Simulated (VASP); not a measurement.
# NiAgO2: cell size against the level of theory, part 3 of 4

Wanted: equilibrium cells of NiAgO2 at many levels, with their cost. The start is a computed cell from the Materials Project.

VASP 6.6.1, plane waves and PAW; the level of theory is named at each step.

Still holding for the runs below: The magnetic state follows from one typed start and may not be the lowest. Oxides and halides of Ni are often magnetic insulators, and a metal at this level, without U or exact exchange, may be an artefact.

So far. Step 2 (Relaxation with LDA): It ends with a largest force of 0.007 eV/Å and a pressure of -0.02 GPa. The conventional cell has a = 2.858 and c = 12.091 Å. The moments are lost on the way, which shrinks a magnet's cell; a magnetic solution may have been missed. Step 3 (Relaxation with PBEsol): It ends at 11.08 Å³/atom, -7.6 % from the start, with 0.11 GPa left. The conventional cell has a = 2.900 and c = 12.163 Å. The largest moment is 0.54 μB.

### 4. Relaxation with r2SCAN

This step: r2SCAN, spin-polarised from a ferromagnetic start; plane waves and PAW (Ni, Ag, O) (VASP 6.6.1).

r2SCAN adds the kinetic-energy density, costs more than a GGA and is run with LASPH.

Input file INCAR:

```
SYSTEM = NiAgO2
PREC = Accurate
ENCUT = 560
EDIFF = 1E-06
NELM = 100
ISMEAR = -1
SIGMA = 0.05
LREAL = .FALSE.
ALGO = Normal
METAGGA = R2SCAN
LASPH = .TRUE.
NBANDS = 47
ISPIN = 2
MAGMOM = 1 1 0 0 0 0 0 0
LMAXMIX = 4
LORBIT = 11
LWAVE = .FALSE.
LCHARG = .FALSE.
KPAR = 8
IBRION = 2
NSW = 60
ISIF = 3
EDIFFG = -0.01
```

Input file POSCAR:

```
NiAgO2
1.0
    2.9991629743      0.0000000000      0.0000000000
   -1.4995814871      2.5973513258      0.0000000000
    0.0000000000      0.0000000000     12.3151270000
Ni Ag O
2 2 4
Direct
    0.0000000000      0.0000000000      0.5000000000
    0.0000000000      0.0000000000      0.0000000000
    0.6666666700      0.3333333300      0.7500000000
    0.3333333300      0.6666666700      0.2500000000
    0.3333333300      0.6666666700      0.4180620000
    0.6666666700      0.3333333300      0.9180620000
    0.6666666700      0.3333333300      0.5819380000
    0.3333333300      0.6666666700      0.0819380000
```

Input file KPOINTS:

```
Automatic mesh
0
Gamma
10 10 3
0 0 0
```

Potentials, in the order of the species: Ni, Ag and O (PBE family, release 64).

Run with:

```console
mpirun -np 8 vasp_std
```

The log of the run:

```text
[banner, memory and clock lines left out]
running    8 mpi-ranks, on    1 nodes
[...]
[... a notice as in an earlier step ...]

 [... a notice as in an earlier step ...]

 LDA part: xc-table for (None), standard interpolation
 POSCAR, INCAR and KPOINTS ok, starting setup
[...]
entering main loop
       N       E                     dE             d eps       ncg     rms          rms(c)
DAV:   1     0.628336591799E+03    0.62834E+03   -0.33198E+04  5272   0.173E+03
DAV:   2    -0.413618726397E+02   -0.66970E+03   -0.60911E+03  5600   0.432E+02
DAV:   3    -0.123304122254E+03   -0.81942E+02   -0.78154E+02  5755   0.160E+02
DAV:   4    -0.126035008028E+03   -0.27309E+01   -0.27033E+01  6300   0.305E+01
[...]
DAV:  17    -0.968056444529E+02    0.31593E-05   -0.12124E-05  6179   0.296E-02    0.172E-02
DAV:  18    -0.968056414993E+02    0.29536E-05   -0.23808E-06  4891   0.297E-02    0.375E-03
DAV:  19    -0.968056420448E+02   -0.54549E-06   -0.31482E-06  4357   0.973E-03
   1 F= -.96805642E+02 E0= -.96790619E+02  d E =-.968056E+02  mag=     2.0002
[... from here on, the cycles between the ionic steps are left out ...]
   2 F= -.96916313E+02 E0= -.96902024E+02  d E =-.110671E+00  mag=     2.0000
   3 F= -.96993669E+02 E0= -.96979117E+02  d E =-.188027E+00  mag=     2.0000
   4 F= -.97002854E+02 E0= -.96988288E+02  d E =-.918542E-02  mag=     2.0000
   5 F= -.97003018E+02 E0= -.96988456E+02  d E =-.934937E-02  mag=     2.0000
   6 F= -.97003015E+02 E0= -.96988452E+02  d E =-.934627E-02  mag=     2.0000
   7 F= -.97003288E+02 E0= -.96988684E+02  d E =-.272751E-03  mag=     2.0000
   8 F= -.97003300E+02 E0= -.96988674E+02  d E =-.284683E-03  mag=     2.0000
   9 F= -.97003304E+02 E0= -.96988671E+02  d E =-.288791E-03  mag=     2.0000
[...]
reached required accuracy - stopping structural energy minimisation
```

It took 5.9 min on 8 MPI ranks of Intel Xeon 6975P-C (Granite Rapids), shared host; peak memory 3.6 GiB; 47 min of CPU time.

OUTCAR, selected parts (step 4):

```text
  Total       -0.0420410     -0.0420410     -0.0736357     -0.0000000     -0.0000000      0.0000000
  in kB       -0.7442243     -0.7442243     -1.3035233     -0.0000000     -0.0000000      0.0000000
  external PRESSURE =      -0.9306573 kB  Pullay stress =       0.0000000 kB

 POSITION                                       TOTAL-FORCE (eV/Angst)
 -----------------------------------------------------------------------------------
     -0.00000     -0.00000      6.10864        -0.000000      0.000000      0.000000
     -0.00000      0.00000      0.00000        -0.000000      0.000000      0.000000
      1.46237      0.84430      9.16296         0.000000      0.000000     -0.000000
     -0.00000      1.68860      3.05432        -0.000000     -0.000000      0.000000
     -0.00000      1.68860      5.13108         0.000000      0.000000     -0.000281
      1.46237      0.84430     11.23971        -0.000000     -0.000000     -0.000281
      1.46237      0.84430      7.08620         0.000000     -0.000000      0.000281
     -0.00000      1.68860      0.97756         0.000000      0.000000      0.000281
 -----------------------------------------------------------------------------------
    total drift:                                0.000000     -0.000000      0.000000

  FREE ENERGIE OF THE ION-ELECTRON SYSTEM (eV)
  ---------------------------------------------------
  free  energy   TOTEN  =       -97.0033040354 eV

  energy  without entropy=      -96.9740375061  energy(sigma->0) =      -96.98867077

 magnetization (x)
# of ion       s       p       d       tot
------------------------------------------
    1        0.005   0.007   0.978   0.990
    2        0.005   0.007   0.978   0.990
    3        0.004   0.012  -0.037  -0.022
    4        0.004   0.012  -0.037  -0.022
    5        0.014  -0.015   0.000  -0.001
    6        0.014  -0.015   0.000  -0.001
    7        0.014  -0.015   0.000  -0.001
    8        0.014  -0.015   0.000  -0.001
--------------------------------------------------
tot          0.070  -0.021   1.882   1.932

[... 2 parts as in an earlier step ...]

[... 2 further parts left out ...]
[key lines of the parts left out:]
E-fermi :   6.1450
```

The steps of the relaxation:

```
step  energy less that of the first step (eV)  largest force (eV/Å)  pressure (GPa)  volume (Å³)
   1                                   0.0000                0.6491           -8.67        95.93
   2                                  -0.1107                0.2509            7.69        87.21
   3                                  -0.1880                0.1557            0.48        90.42
   4                                  -0.1972                0.0656           -0.08        90.57
   5                                  -0.1974                0.0384            0.00        90.55
   6                                  -0.1974                0.0405           -0.04        90.55
   7                                  -0.1976                0.0186           -0.06        90.53
   8                                  -0.1977                0.0054           -0.13        90.51
   9                                  -0.1977                0.0003           -0.09        90.51
```

```
conventional cell, symmetrised  before   after  change
                         a (Å)   2.999   2.925  -2.5 %
                         b (Å)   2.999   2.925  -2.5 %
                         c (Å)  12.315  12.217  -0.8 %
              volume (Å³/atom)   11.99   11.31  -5.7 %
```

The atoms that moved most (Å, as changes of fractional coordinates times the final cell):

```
atom     dx     dy      dz  length
  O8  0.000  0.000  -0.023   0.023
  O7  0.000  0.000  -0.023   0.023
  O6  0.000  0.000   0.023   0.023
  O5  0.000  0.000   0.023   0.023
```

Final coordinates:

```xyz
8
Lattice="2.9247 0.0000 0.0000 -1.4624 2.5329 0.0000 0.0000 0.0000 12.2173" Properties=species:S:1:pos:R:3 pbc="T T T"
Ni    0.0000    0.0000    6.1086
Ni    0.0000    0.0000    0.0000
Ag    1.4624    0.8443    9.1630
Ag    0.0000    1.6886    3.0543
O     0.0000    1.6886    5.1311
O     1.4624    0.8443   11.2397
O     1.4624    0.8443    7.0862
O     0.0000    1.6886    0.9776
```

Spin moment in the PAW sphere by atom:

```
atom  spin moment in the PAW sphere (μB)
 Ni1                               0.990
 Ni2                               0.990
 Ag3                              -0.022
 Ag4                              -0.022
  O5                              -0.001
  O6                              -0.001
  O7                              -0.001
  O8                              -0.001
```

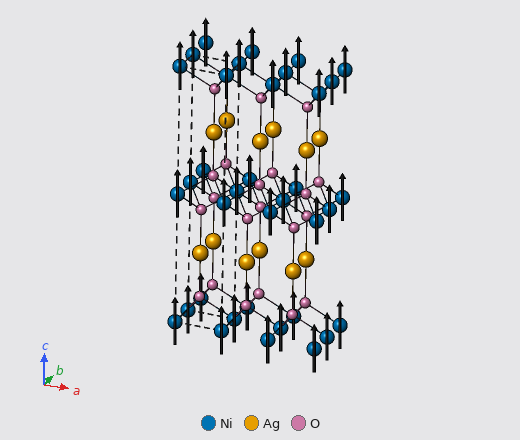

Spin moment in the PAW sphere as arrows, the longest 0.99 μB. Up and down stand for the sign. Arrows give size and sign along the axis of quantisation, drawn up and down the page. Bonds to atoms that aren't drawn are left out. 3×2×1 cells are drawn. Some periodic images of atoms are drawn too.

It ends at 11.31 Å³/atom, -5.7 % from the start, with -0.09 GPa left. The conventional cell has a = 2.925 and c = 12.217 Å. The largest moment is 0.99 μB.

### 5. Relaxation with r2SCAN + rVV10

This step: r2SCAN with rVV10, spin-polarised from a ferromagnetic start; plane waves and PAW (Ni, Ag, O) (VASP 6.6.1).

LUSE_VDW switches on a nonlocal correlation term for dispersion.

Changes to INCAR since step 4:

```diff
@@ -10,2 +10,6 @@
 METAGGA = R2SCAN
+LUSE_VDW = .TRUE.
+IVDW_NL = 2
+BPARAM = 11.95
+CPARAM = 0.0093
 LASPH = .TRUE.
```

POSCAR is that of step 4.

KPOINTS is that of step 4.

Run with:

```console
mpirun -np 8 vasp_std
```

The log of the run:

```text
[banner, memory and clock lines left out]
running    8 mpi-ranks, on    1 nodes
[...]
[... a notice as in an earlier step ...]

|                                                                             |
|               ----> ADVICE to this user running VASP <----                  |
|                                                                             |
|     You have switched on vdW-DFT.                                           |
|     This routine was written and supplied by Jiri Klimes. We recommend      |
|     that you carefully read and cite the following publications:            |
|       J. Klimes, D.R. Bowler, A. Michelides                                 |
|          J. Phys.: Cond Matt. 22 022201 (2010)                              |
|       J. Klimes, D.R. Bowler, A. Michelides                                 |
|          Phys. Rev. B. 83, 195131 (2011)                                    |
|     and references therein.                                                 |
[...]
Total rVV10 correction in eV:      1.8889194    75.1005761
Total rVV10 correction in eV:      1.8889194    75.1005761
Total rVV10 correction in eV:      1.8889194    75.1005761
Total rVV10 correction in eV:      1.8889194    75.1005761
   1 F= -.94914395E+02 E0= -.94899410E+02  d E =-.949144E+02  mag=     2.0002
[... from here on, the cycles between the ionic steps are left out ...]
   2 F= -.95041849E+02 E0= -.95027602E+02  d E =-.127454E+00  mag=     2.0000
   3 F= -.95162000E+02 E0= -.95147490E+02  d E =-.247604E+00  mag=     2.0000
   4 F= -.95161960E+02 E0= -.95147458E+02  d E =-.247564E+00  mag=     2.0000
   5 F= -.95173449E+02 E0= -.95158869E+02  d E =-.114893E-01  mag=     2.0000
   6 F= -.95173663E+02 E0= -.95159097E+02  d E =-.117035E-01  mag=     2.0000
   7 F= -.95174446E+02 E0= -.95159802E+02  d E =-.783196E-03  mag=     2.0000
   8 F= -.95174453E+02 E0= -.95159817E+02  d E =-.789796E-03  mag=     2.0000
   9 F= -.95174453E+02 E0= -.95159814E+02  d E =-.790084E-03  mag=     2.0000
  10 F= -.95174703E+02 E0= -.95160033E+02  d E =-.249518E-03  mag=     2.0000
 trial-energy change:   -0.000250  1 .order   -0.000229   -0.000388   -0.000071
 step:   1.0264(harm=  1.0867)  dis= 0.00174  next Energy=   -95.174708 (dE=-0.255E-03)
 reached required accuracy - stopping structural energy minimisation
```

Run time: 14 min. Hardware: 8 MPI ranks; peak memory 5.2 GiB; 1.8 h of CPU time.

From OUTCAR (step 5):

```text
  Total       -0.0466509     -0.0466509     -0.0023456     -0.0000000     -0.0000000     -0.0000000
  in kB       -0.8348695     -0.8348695     -0.0419770     -0.0000000     -0.0000000     -0.0000000
  external PRESSURE =      -0.5705720 kB  Pullay stress =       0.0000000 kB

 POSITION                                       TOTAL-FORCE (eV/Angst)
 -----------------------------------------------------------------------------------
      0.00000      0.00000      6.09687        -0.000000      0.000000      0.000000
      0.00000     -0.00000      0.00000        -0.000000      0.000000      0.000000
      1.45584      0.84053      9.14530        -0.000000     -0.000000     -0.000000
     -0.00000      1.68106      3.04843         0.000000      0.000000      0.000000
     -0.00000      1.68106      5.11786        -0.000000      0.000000      0.001351
      1.45584      0.84053     11.21472         0.000000     -0.000000      0.001351
      1.45584      0.84053      7.07587         0.000000     -0.000000     -0.001351
     -0.00000      1.68106      0.97901        -0.000000      0.000000     -0.001351
 -----------------------------------------------------------------------------------
    total drift:                                0.000000     -0.000000      0.000000

  FREE ENERGIE OF THE ION-ELECTRON SYSTEM (eV)
  ---------------------------------------------------
  free  energy   TOTEN  =       -95.1747026517 eV

  energy  without entropy=      -95.1453643249  energy(sigma->0) =      -95.16003349

 magnetization (x)
# of ion       s       p       d       tot
------------------------------------------
    1        0.004   0.007   0.974   0.985
    2        0.004   0.007   0.974   0.985
    3        0.003   0.012  -0.038  -0.022
    4        0.003   0.012  -0.038  -0.022
    5        0.014  -0.013   0.000   0.001
    6        0.014  -0.013   0.000   0.001
    7        0.014  -0.013   0.000   0.001
    8        0.014  -0.013   0.000   0.001
--------------------------------------------------
tot          0.070  -0.013   1.872   1.929

[... 2 parts as in an earlier step ...]

[... 2 further parts left out ...]
[key lines of the parts left out:]
E-fermi :   6.2877
```

Step by step:

```
step  energy less that of the first step (eV)  largest force (eV/Å)  pressure (GPa)  volume (Å³)
   1                                   0.0000                0.6426          -10.29        95.93
   2                                  -0.1275                0.3322            9.91        85.63
   3                                  -0.2476                0.1377            0.38        89.59
   4                                  -0.2476                0.1257            0.58        89.46
   5                                  -0.2591                0.1095            0.17        89.50
   6                                  -0.2593                0.0812            0.25        89.49
   7                                  -0.2601                0.0129           -0.35        89.69
   8                                  -0.2601                0.0201           -0.21        89.68
   9                                  -0.2601                0.0174           -0.25        89.68
  10                                  -0.2603                0.0014           -0.06        89.53
```

```
conventional cell, symmetrised  before   after  change
                         a (Å)   2.999   2.912  -2.9 %
                         b (Å)   2.999   2.912  -2.9 %
                         c (Å)  12.315  12.194  -1.0 %
              volume (Å³/atom)   11.99   11.19  -6.7 %
```

The atoms that moved most (Å, as changes of fractional coordinates times the final cell):

```
atom     dx     dy      dz  length
  O8  0.000  0.000  -0.020   0.020
  O5  0.000  0.000   0.020   0.020
  O7  0.000  0.000  -0.020   0.020
  O6  0.000  0.000   0.020   0.020
```

Final coordinates:

```
Ni Ag O
1.0
     2.91167    0.00000    0.00000
    -1.45584    2.52158    0.00000
     0.00000    0.00000   12.19373
Ni Ag O
2 2 4
Direct
  0.00000 0.00000 0.50000
  0.00000 0.00000 0.00000
  0.66667 0.33333 0.75000
  0.33333 0.66667 0.25000
  0.33333 0.66667 0.41971
  0.66667 0.33333 0.91971
  0.66667 0.33333 0.58029
  0.33333 0.66667 0.08029
```

It ends at 11.19 Å³/atom, -6.7 % from the start, with -0.06 GPa left. The conventional cell has a = 2.912 and c = 12.194 Å. The largest moment is 0.98 μB. Against plain r2SCAN, the dispersion term moves a by -0.4 % and c by -0.2 %.

### 6. Relaxation with r2SCAN + D4

This step: r2SCAN with D4, spin-polarised from a ferromagnetic start; plane waves and PAW (Ni, Ag, O) (VASP 6.6.1).

A dispersion term adds the long-range attraction that semilocal functionals lack. D4 lets the coefficients depend on atomic charges too.

Changes to INCAR since step 5:

```diff
@@ -10,6 +10,7 @@
 METAGGA = R2SCAN
-LUSE_VDW = .TRUE.
-IVDW_NL = 2
-BPARAM = 11.95
-CPARAM = 0.0093
+IVDW = 13
+VDW_S6 = 1
+VDW_S8 = 0.6018749
+VDW_A1 = 0.51559235
+VDW_A2 = 5.77342911
 LASPH = .TRUE.
```

POSCAR is that of step 5.

KPOINTS is that of step 5.

Run with:

```console
mpirun -np 8 vasp_std
```

The log of the run:

```text
[... set-up lines as in an earlier step ...]
 entering main loop
       N       E                     dE             d eps       ncg     rms          rms(c)
[... 19 cycles as in an earlier step ...]
   1 F= -.97705843E+02 E0= -.97690820E+02  d E =-.977058E+02  mag=     2.0002
[... from here on, the cycles between the ionic steps are left out ...]
   2 F= -.97831548E+02 E0= -.97817276E+02  d E =-.125705E+00  mag=     2.0000
   3 F= -.97943192E+02 E0= -.97928651E+02  d E =-.237349E+00  mag=     2.0000
   4 F= -.97943153E+02 E0= -.97928621E+02  d E =-.237310E+00  mag=     2.0000
   5 F= -.97953904E+02 E0= -.97939308E+02  d E =-.107507E-01  mag=     2.0000
   6 F= -.97954156E+02 E0= -.97939572E+02  d E =-.110031E-01  mag=     2.0000
   7 F= -.97954756E+02 E0= -.97940098E+02  d E =-.599271E-03  mag=     2.0000
   8 F= -.97954768E+02 E0= -.97940123E+02  d E =-.611319E-03  mag=     2.0000
   9 F= -.97954768E+02 E0= -.97940116E+02  d E =-.611301E-03  mag=     2.0000
  10 F= -.97954985E+02 E0= -.97940296E+02  d E =-.217005E-03  mag=     2.0000
 trial-energy change:   -0.000217  1 .order   -0.000225   -0.000403   -0.000047
 step:   1.0252(harm=  1.0035)  dis= 0.00197  next Energy=   -97.954988 (dE=-0.221E-03)
 reached required accuracy - stopping structural energy minimisation
```

Run time: 6.9 min. Hardware: 8 MPI ranks; peak memory 3.6 GiB; 55 min of CPU time.

From OUTCAR (step 6):

```text
  Edisp (eV):   -0.95540

  Total      -0.05548    -0.05548    -0.03692    -0.00000     0.00000     0.00000
  in kB      -0.99130    -0.99130    -0.65966    -0.00000     0.00000     0.00000
  external pressure =       -0.88 kB  Pullay stress =        0.00 kB

 POSITION                                       TOTAL-FORCE (eV/Angst)
 -----------------------------------------------------------------------------------
      0.00000     -0.00000      6.09696         0.000000     -0.000000      0.000000
      0.00000     -0.00000      0.00000         0.000000     -0.000000      0.000000
      1.45700      0.84120      9.14544        -0.000000      0.000000      0.000000
     -0.00000      1.68240      3.04848         0.000000      0.000000     -0.000000
     -0.00000      1.68240      5.11820        -0.000000      0.000000      0.006471
      1.45700      0.84120     11.21516        -0.000000     -0.000000      0.006471
      1.45700      0.84120      7.07572         0.000000     -0.000000     -0.006471
     -0.00000      1.68240      0.97876         0.000000      0.000000     -0.006471
 -----------------------------------------------------------------------------------
    total drift:                               -0.000000     -0.000000      0.000000

  FREE ENERGIE OF THE ION-ELECTRON SYSTEM (eV)
  ---------------------------------------------------
  free  energy   TOTEN  =       -97.9549846836 eV

  energy  without entropy=      -97.9256074253  energy(sigma->0) =      -97.94029605

 magnetization (x)
# of ion       s       p       d       tot
------------------------------------------
    1        0.004   0.007   0.975   0.986
    2        0.004   0.007   0.975   0.986
    3        0.003   0.012  -0.038  -0.022
    4        0.003   0.012  -0.038  -0.022
    5        0.014  -0.013   0.000   0.001
    6        0.014  -0.013   0.000   0.001
    7        0.014  -0.013   0.000   0.001
    8        0.014  -0.013   0.000   0.001
--------------------------------------------------
tot          0.070  -0.014   1.874   1.931

[... 2 parts as in an earlier step ...]

[... 2 further parts left out ...]
[key lines of the parts left out:]
E-fermi :   6.2804
```

It ends at 11.21 Å³/atom, -6.5 % from the start, with -0.09 GPa left. The conventional cell has a = 2.914 and c = 12.194 Å. The largest moment is 0.99 μB. Against plain r2SCAN, the dispersion term moves a by -0.4 % and c by -0.2 %.

(Continued in part 4 of 4.)

[Lines on the potential files, build, host, timing and source positions are cut from VASP's logs without a mark.]

[Logs are printed without paths, hosts, clocks, repeated set-up lines and the standing remarks that a program may print on its own settings, such as how far it seeks lower states.]

[Hosts, paths, dates, database ids (printed as entryN), source tags and the programs' standing remarks are cut or masked in the printed files.]

[A measured line is paired with the nearest computed mode of its activity, which favours agreement.]

[In band tables of VASP the shares of atoms and orbitals are scaled to a sum of 1 inside the atoms' spheres.]
